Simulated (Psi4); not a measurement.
# CClF3 (SMILES FC(F)(F)Cl): wB97M-V/def2-SVPD

Aim: the vertical ionisation energy of CClF3 at wB97M-V/def2-SVPD, from 2 runs. The job is set up through a Python script.

The results are computed with Psi4 1.11.

1 further run of the same task is left out (set aside as unsound or not needed).

**Experimental background.**

NIST CCCBDB quotes, for the gas: dipole moment 0.5 D.

How close the calculation comes is told below.

## 1. Starting point

CClF3 has 5 atoms, charge 0, and is taken as a singlet. SMILES: `FC(F)(F)Cl`. Geometry: relaxed at PBE0-D4/def2-TZVP.

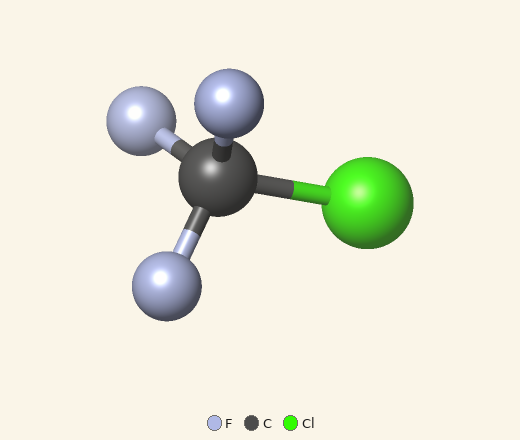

Viewed from a chosen angle; fluorine light blue, carbon dark grey, chlorine green.

## 2. The energy at wB97M-V/def2-SVPD

The input, run.py:

```python
import psi4

psi4.set_memory(1600000000)
psi4.set_num_threads(1)
psi4.set_output_file('run.log', False)

molecule = psi4.geometry("""
F
C 1 1.321717
F 2 1.32177 1 108.70687
F 2 1.321754 1 108.70932 3 -118.17671
Cl 2 1.755526 1 110.225 3 120.90719
symmetry c1
no_reorient
no_com
""")

psi4.set_options({
    'basis': 'def2-SVPD',
    'puream': True,
    'e_convergence': 1e-09,
    'd_convergence': 1e-08,
    'scf_type': 'pk',
    'dft_radial_points': 99,
    'dft_spherical_points': 590,
})

result, w = psi4.energy("wb97m-v", molecule=molecule, return_wfn=True)
print(f'wb97m-v energy: {result:.10f} Eh')
```

Launch:

```bash
python run.py
```

run.log, shortened:

```text
[...]
  Running in c1 symmetry.
[...]
  Nuclear repulsion =  251.228641838567256
[...]
  Multiplicity = 1
[...]
  Nalpha       = 25
  Nbeta        = 25
[...]
    Number of basis functions: 116
[...]
   @RKS iter   1:  -797.23354792560156    3.80786e-02   5.07799e-03 ADIIS/DIIS
[...]
   @RKS iter  11:  -797.36304469894242   -1.25056e-12   7.62847e-09 DIIS
[...]
    Orbital Energies [Eh]
    ---------------------
    Doubly Occupied:
       1A   -101.899847     2A    -24.992676     3A    -24.992664
       4A    -24.992650     5A    -10.689996     6A     -9.697915
       7A     -7.410549     8A     -7.400421     9A     -7.400421
      10A     -1.488277    11A     -1.390921    12A     -1.390899
      13A     -1.029911    14A     -0.843582    15A     -0.759289
      16A     -0.759282    17A     -0.723456    18A     -0.627533
      19A     -0.627533    20A     -0.590350    21A     -0.590341
      22A     -0.562849    23A     -0.538993    24A     -0.461696
      25A     -0.461695
[...]
  @RKS Final Energy:  -797.36304469894242
   => Energetics <=
    Nuclear Repulsion Energy =            251.2286418385672562
    One-Electron Energy =               -1601.9720364498998606
    Two-Electron Energy =                 601.9891410132964893
    DFT Exchange-Correlation Energy =     -48.8136591136172129
    Empirical Dispersion Energy =           0.0000000000000000
    VV10 Nonlocal Energy =                  0.2048680127109429
    Total Energy =                       -797.3630446989424172
[...]
 Multipole Moments:
 ------------------------------------------------------------------------------------
     Multipole            Electronic (a.u.)      Nuclear  (a.u.)        Total (a.u.)
 ------------------------------------------------------------------------------------
 L = 1.  Multiply by 2.5417464519 to convert [e a0] to [Debye]
 Dipole X            :         -0.6494370            0.7724542            0.1230172
 Dipole Y            :         -0.3887686            0.4624747            0.0737061
 Dipole Z            :         -0.2789345            0.3316778            0.0527433
 Magnitude           :                                                    0.1527994
[...]
```

The script printed:

```text
wb97m-v energy: -797.3630446989 Eh
```

Run time: 1.9 min. Hardware: 1 thread of AMD EPYC 7R43 (Zen 3), shared host; peak memory 0.84 GiB.

## 3. The doublet cation

The input, cclf3.py:

```python
import psi4

psi4.set_memory('1600 MB')
psi4.set_num_threads(1)
psi4.set_output_file('run.log', False)

mol = psi4.geometry("""
1 2
F      0.213700     0.019100     1.326100
C     -0.002200    -0.082500     0.026100
F     -1.249600    -0.474600    -0.167100
F      0.811700    -0.999000    -0.468500
Cl     0.276300     1.463300    -0.758000
units angstrom
symmetry c1
no_reorient
no_com
""")

options = {'basis': 'def2-SVPD', 'reference': 'uks', 'puream': True, 'e_convergence': 1e-09, 'd_convergence': 1e-08, 'scf_type': 'pk', 'dft_radial_points': 99, 'dft_spherical_points': 590, 'maxiter': 100}
psi4.set_options(options)

e_tot = psi4.energy("WB97M-V")
print(f'WB97M-V energy: {e_tot:.10f} Eh')
```

Launch:

```bash
python cclf3.py
```

run.log, shortened:

```text
[...]
  Running in c1 symmetry.
[...]
  Nuclear repulsion =  251.228625177234051
[...]
  Multiplicity = 2
[...]
  Nalpha       = 25
  Nbeta        = 24
[...]
    Number of basis functions: 116
[...]
   @UKS iter   1:  -796.71455943414583    5.57067e-01   5.42639e-03 ADIIS/DIIS
[...]
   @UKS iter  18:  -796.87957369524543   -9.20863e-12   9.13161e-09 DIIS
[...]
   @S^2 Observed:                7.523130097E-01
[...]
    Orbital Energies [Eh]
    ---------------------
    Alpha Occupied:
       1A   -102.307790     2A    -25.239832     3A    -25.231457
       4A    -25.223796     5A    -10.949394     6A    -10.099544
       7A     -7.820728     8A     -7.806522     9A     -7.796710
      10A     -1.726066    11A     -1.629535    12A     -1.621715
      13A     -1.389661    14A     -1.092970    15A     -1.003181
      16A     -0.997409    17A     -0.991294    18A     -0.874942
      19A     -0.860829    20A     -0.845370    21A     -0.831698
      22A     -0.818622    23A     -0.807851    24A     -0.790772
      25A     -0.786939
    Alpha Virtual:
[...]
  @UKS Final Energy:  -796.87957369524543
   => Energetics <=
    Nuclear Repulsion Energy =            251.2286251772340506
    One-Electron Energy =               -1587.6967192169213376
    Two-Electron Energy =                 587.9896239313662818
    DFT Exchange-Correlation Energy =     -48.6034205602519194
    Empirical Dispersion Energy =           0.0000000000000000
    VV10 Nonlocal Energy =                  0.2023169733274324
    Total Energy =                       -796.8795736952454263
[...]
 Multipole Moments:
 ------------------------------------------------------------------------------------
     Multipole            Electronic (a.u.)      Nuclear  (a.u.)        Total (a.u.)
 ------------------------------------------------------------------------------------
 L = 1.  Multiply by 2.5417464519 to convert [e a0] to [Debye]
 Dipole X            :         -4.7033757            5.0381988            0.3348231
 Dipole Y            :        -19.4216431           21.3361418            1.9144987
 Dipole Z            :         11.3185365          -12.3113767           -0.9928403
 Magnitude           :                                                    2.1824627
[...]
```

The script printed:

```text
WB97M-V energy: -796.8795736952 Eh
```

Run time: 3.8 min. Hardware: 1 thread of AMD EPYC 7R43 (Zen 3), shared host; peak memory 0.86 GiB.

## 4. What came out

At wB97M-V/def2-SVPD:

| quantity | value |
| --- | --- |
| singlet CClF3: total energy | -797.36304 Eh |
| singlet CClF3: dipole moment | 0.39 D |
| singlet CClF3: HOMO energy | -12.56 eV |
| singlet CClF3: LUMO energy | 1.41 eV |
| singlet CClF3: HOMO–LUMO gap | 13.98 eV |
| doublet cation: total energy | -796.87957 Eh |
| doublet cation: HOMO energy (highest over α and β) | -21.10 eV |
| doublet cation: LUMO energy (lowest over α and β) | -13.66 eV |
| doublet cation: ⟨S²⟩ | 0.752 |
| vertical ionisation energy (to the doublet cation) | 13.156 eV |

What this shows: Removing an electron at fixed nuclei costs 13.16 eV (1269 kJ/mol). −ε(HOMO) before ionisation, 12.56 eV, is 0.59 eV below this ionisation energy. At wB97M-V/def2-SVPD: Experiment gives 0.50 D for the dipole moment (NIST CCCBDB), so the computed value is 0.11 D (22 %) too low.
